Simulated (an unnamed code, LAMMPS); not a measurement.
**What do other settings change for glassy ZnIn2Ga2O7 (108 atoms)?**

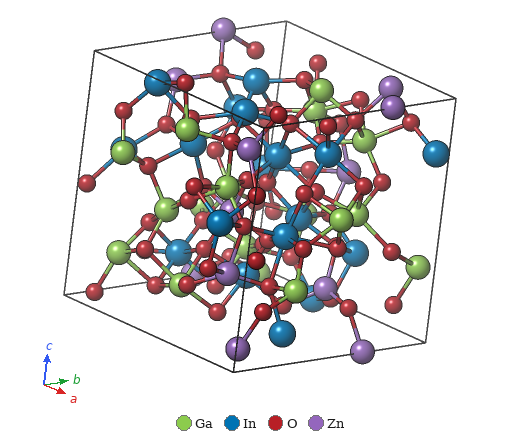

The cell (gallium green, indium blue, oxygen red, zinc purple). Bonds to atoms that aren't drawn are left out. Some periodic images of atoms are drawn too.

Density of this cell: 6.00 g/cm³. The cell holds 108 atoms: 18 Ga, 18 In, 63 O and 9 Zn. Its edges and angles: a = 11.082 Å, b = 11.082 Å, c = 11.082 Å, α = 90.0°, β = 90.0°, γ = 90.0°. 108 atoms (18 Fe, 18 Sc, 63 O, 9 Zn) placed at random at 4.16 g/cm³, melted at 4500 K for 20 ps at fixed volume with the Morse and Coulomb pair potential with partial charges (Pedone, Malavasi, Menziani, Cormack and Segre, J. Phys. Chem. B 110, 11780 (2006)). Quenched from 4500 K to 300 K at 100 K/ps and fixed volume, held 5 ps. Then Fe was replaced by Ga, Sc was replaced by In (the potential has no terms for the new elements, so the cell is a start for a DFT relaxation).

Geometry: as in the input.

Reference run: Kohn-Sham DFT, PBE, PAW (set soft_2), plane waves (unnamed code), cutoff 420 eV, Γ point, gaussian smearing of 0.05 eV.

```
r.m.s. force component                           : 0.7342 eV/Å
pressure                                         : 1.05 GPa
gap (highest filled to lowest empty level) : 0.4711 eV
SCF cycles                                       : 10
time                                             : 59 s on 4 threads of Arm Neoverse V1, shared host
```

**Question.** The same geometry is run again with each of these changes. How far do the results move, and how long does each run take?
- functional HSE06
- functional r2SCAN (500 eV)
- functional LDA
- functional PBE0
- functional PBEsol
- repeat of the reference

Differences are against the plane-wave reference (Kohn-Sham DFT, PBE, PAW (set soft_2), plane waves), whose r.m.s. force component is 0.734 eV/Å. Energies are set beside the reference only for runs with its functional, potentials and electron count. Times are for 4 threads of Arm Neoverse V1, shared host. The reference's time includes grids, which some other runs skip.

| run | Δ force, r.m.s. (meV/Å) | share of r.m.s. force (%) | Δ energy (meV/atom) | Δ pressure (GPa) | Δ gap (eV) | cycles | time | host memory (GiB) |
| --- | --- | --- | --- | --- | --- | --- | --- | --- |
| reference | - | - | - | - | - | 10 | 59 s | 2.3 |
| functional HSE06 | 123 | 16.8 | - | -6.79 | 1.52 | 24 | 15 min | 6.3 |
| functional r2SCAN (500 eV) | 87.1 | 11.9 | - | -6.48 | 0.486 | 11 | 1.7 min | 4.2 |
| functional LDA | 131 | 17.9 | - | -10.8 | -0.106 | 12 | 47 s | 2.2 |
| functional PBE0 | 124 | 16.8 | - | -6.94 | 2.24 | 25 | 15 min | 6.4 |
| functional PBEsol | 63.3 | 8.62 | - | -5.76 | -0.0707 | 12 | 48 s | 2.3 |
| repeat of the reference | 0 | 0 | 0 | 0 | 0 | 10 | 44 s | 2.3 |

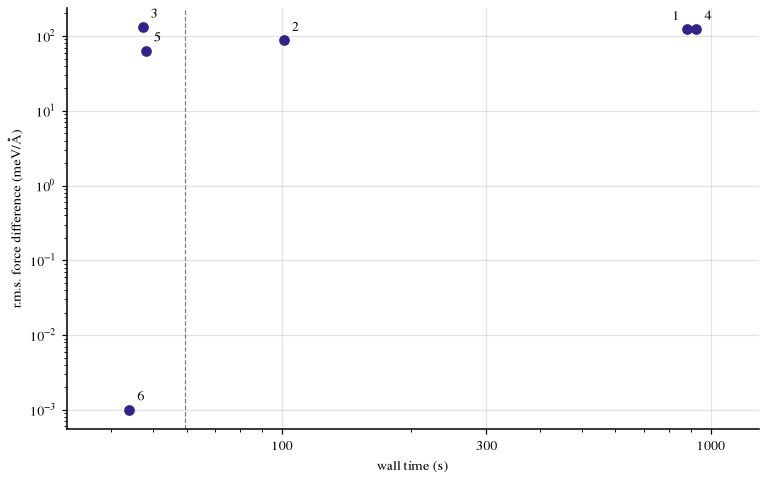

Force difference from the reference against wall time; the dashed line marks the reference's time. Points: 1 functional HSE06; 2 functional r2SCAN (500 eV); 3 functional LDA; 4 functional PBE0; 5 functional PBEsol; 6 repeat of the reference.

Among the changes of functional, dispersion, potentials or spin set against this reference, functional LDA moves the forces most, by 131 meV/Å r.m.s. (18 %). The gap changes by +1.52 eV with HSE06. 

[Logs are printed without paths, hosts, clocks, repeated set-up lines and the standing remarks that a program may print on its own settings, such as how far it seeks lower states.]

[Hosts, paths, dates, database ids (printed as entryN), source tags and the programs' standing remarks are cut or masked in the printed files.]
